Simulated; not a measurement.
## Band-structure calculation, with input and output: ScF$_{3}$

The run: band-structure calculation of ScF$_{3}$ (Pm-3m, 4 atoms in the cell). Method and program: DFT r2SCAN, scalar-relativistic, plane waves, PAW, no spin polarisation.

The structure derives from an entry of the Crystallography Open Database.

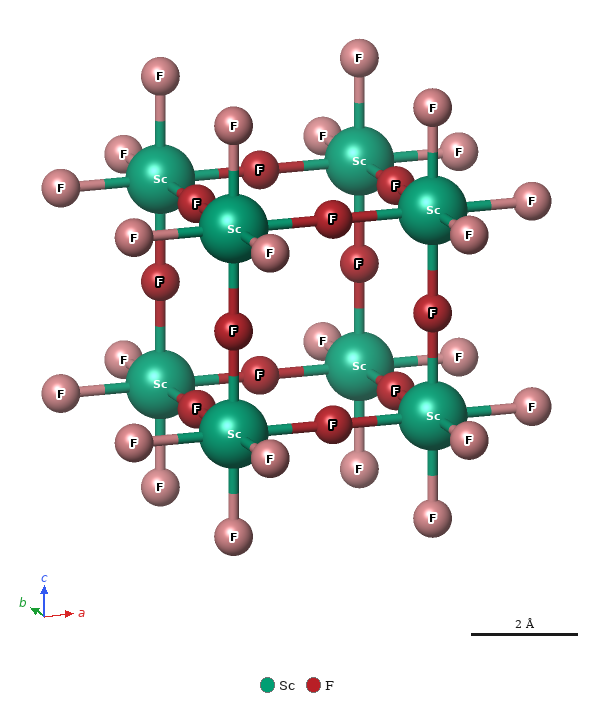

Fig. 1: The structure (ball-and-stick view of the cell of the calculation, seen slightly off an axis; neighbours outside the cell are drawn fainter). Near neighbours in the crystal (not all of them lie inside the picture): Sc has 6 F at 2.02 Å; F has 2 Sc at 2.02 Å.

The input:
```yaml
crystal:
  lattice:
    - [4.0303095503, 0.0, 0.0]
    - [0.0, 4.0303095503, 0.0]
    - [0.0, 0.0, 4.0303095503]
  atoms:
    - { symbol: Sc, position: [0.0, 0.0, 0.0] }
    - { symbol: F, position: [0.5, 0.0, 0.0] }
    - { symbol: F, position: [0.0, 0.5, 0.0] }
    - { symbol: F, position: [0.0, 0.0, 0.5] }
basis:
  ecutwfc: 500
kpoints:
  mp_grid: { grid: [6, 6, 6] }
  band_path:
    path:
      - [[0.0, 0.0, 0.0], [0.0, 0.5, 0.0], [0.5, 0.5, 0.0], [0.0, 0.0, 0.0], [0.5, 0.5, 0.5], [0.0, 0.5, 0.0]]
      - [[0.5, 0.5, 0.5], [0.5, 0.5, 0.0]]
    npoints: 14
hamiltonian:
  xc: r2scan
scf:
  occupations: { method: gaussian, width: 0.02 }
  n_extra_bands: 10
output:
  forces: true
  stress: true
  eigenvalues: true
  populations: true
  dos: { projected: true, de: 0.02, nscf_kmesh: { grid: [9, 9, 9] } }
  bader: true
```

Launched with:
```bash
dft run input.yaml --threads 2 --pin off --max-ram 5120MiB --backend cpu --events-out ev --progress --plain --runs-dir out
```

The program's output:
```
scf.n_extra_bands = 10 over 16 filled bands (N_el = 32.0): the run solves 26 bands
Engine: dft, x86_64-unknown-linux-gnu
Pseudopotentials: kind: paw
Pseudopotential: Sc, paw, valence charge 11, recommended cutoff 500 eV (meta_gga), Sc.paw
Pseudopotential: F, paw, valence charge 7, recommended cutoff 500 eV (meta_gga), F.paw
Functional definition: r2SCAN
  parameter k0 = 0.174
  parameter k1 = 0.065
  parameter a1 = 4.9479
  exchange = r2scan_x(k0 = k0, k1 = k1, a1 = a1)
  correlation = r2scan_c
Crystal: 4 atoms, lattice volume = 65.466 Å³
Basis set: ecut = 500 eV, 1647 PW (Γ), exchange–correlation on 120×120×120 points (64 copies of the dense FFT grid, shifted against one another)
Bands: 26, of which v1, the nominal top of the filled ones, is band 16 counted from 1 (15 counted from 0)
Symmetry: 48 space group operations
Space group: Pm-3m (ITA 221), of the structure as read, at distance tolerance 4.0e-5 Å
k-points: 20 of 216
Non-local potential: Sc, projectors of the file, l = 0: 3, l = 1: 2, l = 2: 3, l = 3: 1
Non-local potential: F, projectors of the file, l = 0: 2, l = 1: 2, l = 2: 1
PAW form: soft (Blöchl's): semilocal exchange-correlation on the pseudo side does not see the compensation charge
PAW frozen core: Sc, regenerated for the run's functional (the file was generated under x = pbe(κ = 0.804, μ = 0.2195149727645171), c = pbe(β = 0.06672455060314922))
PAW frozen core: F, regenerated for the run's functional (the file was generated under x = pbe(κ = 0.804, μ = 0.2195149727645171), c = pbe(β = 0.06672455060314922))
PAW one-centre angular grid: Sc, 590 points (default); XC on 160 Gauss nodes
PAW one-centre angular grid: F, 302 points (default); XC on 160 Gauss nodes
Initial density: superposition of atomic densities (neutral atoms: chi_scale 0, normalization atom), corrected by the library's trained network
Initial wavefunctions: pseudopotential atomic-orbital guess
Functional: x = r2scan, c = r2scan; τ floored in thin density (d = 2e-4 eV/Å³)
SCF iter   1: F=—  HF=-4578.163372 eV  |F-HF|=—  |Δ(HF+E_count)|=         —  Δρ=1.31e-2  dr2=1.13e-1  dr2_τ=1.19e-1  ethr=1.77e-3  ⟨swp⟩=6.2  Hψ=2239  notcnv=0
preconditioner: auto → Resta (q_TF=auto, 2.421 Å⁻¹)  ε∞=2.3  [insulator: Δε(μ)=7.519 eV  Ē_g=22.299 eV  σ=0.020 eV  W_gap=1.00  n_scr=18 (ndim 8)  ℏωp=25.1 eV  f_vac=0.293  D(μ)=0.00/eV (n_scr^D=0)  ε∞_Penn≈2.3]
SCF iter   2: F=—  HF=-4578.202903 eV  |F-HF|=—  |Δ(HF+E_count)|=   3.95e-2  Δρ=5.69e-3  dr2=6.23e-3  dr2_τ=3.09e-3  ethr=3.54e-4  ⟨swp⟩=2.2  Hψ=1053  notcnv=0  defer=63
SCF iter   3: F=—  HF=-4578.202081 eV  |F-HF|=—  |Δ(HF+E_count)|=   8.22e-4  Δρ=2.03e-3  dr2=1.39e-3  dr2_τ=2.39e-4  ethr=1.95e-5  ⟨swp⟩=2.1  Hψ=792  notcnv=0  defer=63
SCF iter   4: F=—  HF=-4578.201935 eV  |F-HF|=—  |Δ(HF+E_count)|=   1.46e-4  Δρ=9.71e-4  dr2=2.71e-4  dr2_τ=4.47e-5  ethr=4.33e-6  ⟨swp⟩=2.0  Hψ=559  notcnv=0  defer=63
SCF iter   5: F=—  HF=-4578.201903 eV  |F-HF|=—  |Δ(HF+E_count)|=   3.23e-5  Δρ=2.13e-4  dr2=1.18e-5  dr2_τ=2.07e-6  ethr=8.46e-7  ⟨swp⟩=2.2  Hψ=568  notcnv=0  defer=63
SCF iter   6: F=—  HF=-4578.201905 eV  |F-HF|=—  |Δ(HF+E_count)|=   2.85e-6  Δρ=2.83e-5  dr2=2.80e-7  dr2_τ=2.60e-8  ethr=3.69e-8  ⟨swp⟩=2.0  Hψ=756  notcnv=0  defer=63
SCF iter   7: F=-4578.201906 eV  HF=-4578.201906 eV  |F-HF|=8.41e-9  |Δ(HF+E_count)|=   7.57e-8  Δρ=1.10e-6  dr2=1.51e-9  dr2_τ=6.22e-11  ethr=3.13e-10  ⟨swp⟩=8.7  Hψ=2277  notcnv=0
SCF 1 converged in 7 iterations: F = -4578.201906 eV  dr2 = 1.51e-9
  greatest PAW one-centre occupation: 0.998 electrons in one spin orbital (limit 2), on the Sc atom at site 0 (counted from 0), in its partial waves of l = 0
NSCF: frozen V_eff on 86 k-points
NSCF: frozen V_eff on 35 k-points
SCF converged after 7 iterations
Free energy (F): -4578.201906 eV
Harris-Foulkes:  -4578.201906 eV  (|F-HF|=8.41e-9)
Internal energy: -4578.201906 eV  (E = F + TS)
E sigma→0 (E₀):  -4578.201906 eV
Fermi energy:    2.586257 eV
--- Per-component energies (eV) ---
  E_band       = -425.399612
  E_kinetic    = 886.577648
  E_local      = -3385.767169  (includes V_loc(G=0)·N_el)
  E_nonlocal   = 293.668595
  E_hartree    = 1282.096523
  E_xc         = -339.746429
  E_vxc        = -493.388744  (∫ρ·V_xc dr)
  E_paw        = -1571.196203  (= ΣΔE_a)
  E_vpaw       = -326.303326  (= ΣTr[D̂ρ^β])
  E_aug_tail   = 0.003330  (compensation charges beyond the density's cutoff)
  E_vtau       = 35.618091  (kinetic-family band-sum trace: ∫τ·v_τ [+ j·A + Jᵃ·Aᵃ] dr)
  E_ewald      = -1743.505536
  E_core_change = -0.332666  (= ΣΔE_core)
  E_smearing   = -0.000000  (= −TS)
  E_closure    = -0.000000  (closes the sum)
  Σ components = -4578.201906   (vs F -4578.201906, Δ=0.00e0)
--- Forces (eV/Å), atoms counted from 1 ---
  atom   1  Sc    -0.00000000     0.00000000     0.00000000
  atom   2  F     -0.00000000    -0.00000000     0.00000000
  atom   3  F      0.00000000    -0.00000000     0.00000000
  atom   4  F      0.00000000     0.00000000     0.00000000
  max |Σ_I F_I| component: 2.71e-29 eV/Å
--- Stress (GPa, compression-positive) ---
        0.004409       0.000000       0.000000
        0.000000       0.004409       0.000000
        0.000000       0.000000       0.004409
  P = ⅓ Tr σ = 0.0044 GPa (0.044 kbar)
--- Band table (eV; the first three rows and the last of 20) ---
  k-point 0: bands = ["-48.5780", "-26.2355", "-26.2355", "-26.2355", "-22.0641", "-21.8165", "-21.8165", "-2.6057", "-2.6057", "-2.6057", "-1.4749", "-1.4749", "-1.4749", "-1.4248", "-1.4248", "-1.4248", "6.0777", "6.0777", "6.0777", "7.6934", "7.7156", "7.7156", "16.2005", "16.2005", "17.1370", "17.1370"]
  k-point 1: bands = ["-48.5769", "-26.3683", "-26.2345", "-26.2345", "-22.0099", "-21.8155", "-21.6367", "-2.8742", "-2.5734", "-2.5734", "-1.6875", "-1.5799", "-1.5799", "-1.5034", "-1.4389", "-1.4389", "6.0869", "6.2871", "6.2871", "7.7221", "7.9759", "8.2574", "14.6039", "16.4741", "17.2328", "17.2328"]
  k-point 2: bands = ["-48.5746", "-26.6039", "-26.2325", "-26.2325", "-21.9821", "-21.8132", "-21.2178", "-3.5306", "-2.4806", "-2.4806", "-1.9944", "-1.8373", "-1.8373", "-1.5597", "-1.4374", "-1.4374", "6.1054", "6.7059", "6.7059", "7.7346", "8.6286", "9.3541", "12.7346", "17.1002", "17.5643", "17.5643"]
  k-point 19: bands = ["-48.5645", "-26.7000", "-26.7000", "-26.7000", "-20.9993", "-20.9993", "-20.9993", "-3.9196", "-3.8270", "-3.8270", "-3.0680", "-3.0680", "-3.0680", "-0.9052", "-0.9052", "-0.9052", "7.6023", "7.6023", "7.6023", "10.5012", "10.5012", "11.5496", "15.2904", "15.2904", "15.2904", "15.3478"]
--- Löwdin populations: 4 sites ---
  site symbol       q [e]
     0     Sc      9.4539
     1      F      7.4928
     2      F      7.4928
     3      F      7.4928
  spilling = 0.002112 (of n_electrons = 32.000000)
--- Bader charges: 4 sites ---
  site symbol  charge [e]  shift [e]
     0     Sc      2.2916     0.0015
     1      F     -0.7639     0.0005
     2      F     -0.7639     0.0005
     3      F     -0.7639     0.0005
  estimated error of the sums over rays = 3.3e-4 e
```

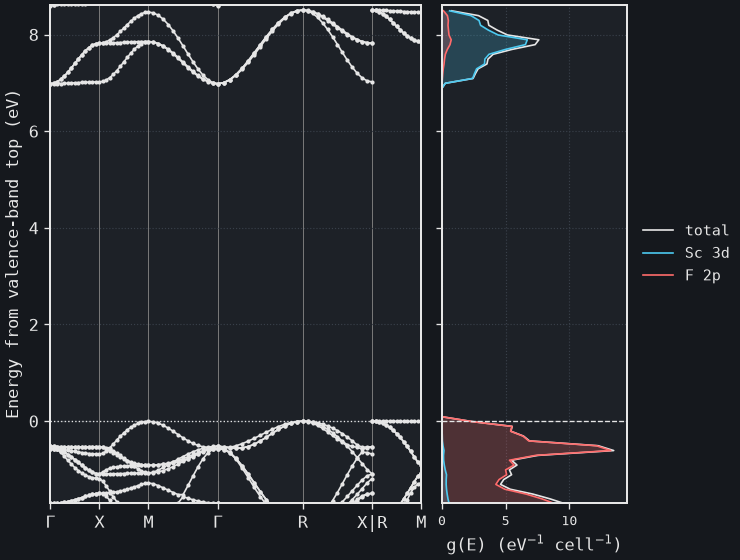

Fig. 2: Band structure along Γ–X–M–Γ–R–X|R–M and density of states (projected on Löwdin-orthogonalised atomic shells), with energies from the valence-band top. There is a gap of 6.98 eV on this path, indirect, from R to Γ.

Key numbers:

- outcome: converged
- space group (tolerance 0.01 Å): Pm-3m (221)
- electrons treated: 32
- free energy: −4578.2019 eV
- Fermi energy: 2.586 eV
- gap on the k-point mesh: 6.98 eV
- gap on the band path: 6.98 eV
- pressure: 0.00 GPa
- largest force (length of the vector): under 0.001 eV/Å
- hardware: 2 threads of Intel Xeon @ 2.50GHz (Skylake/Cascade Lake), 189 GiB of memory available, shared host
- wall time: 43 s (CPU time 82 s)
- peak memory: 0.48 GiB
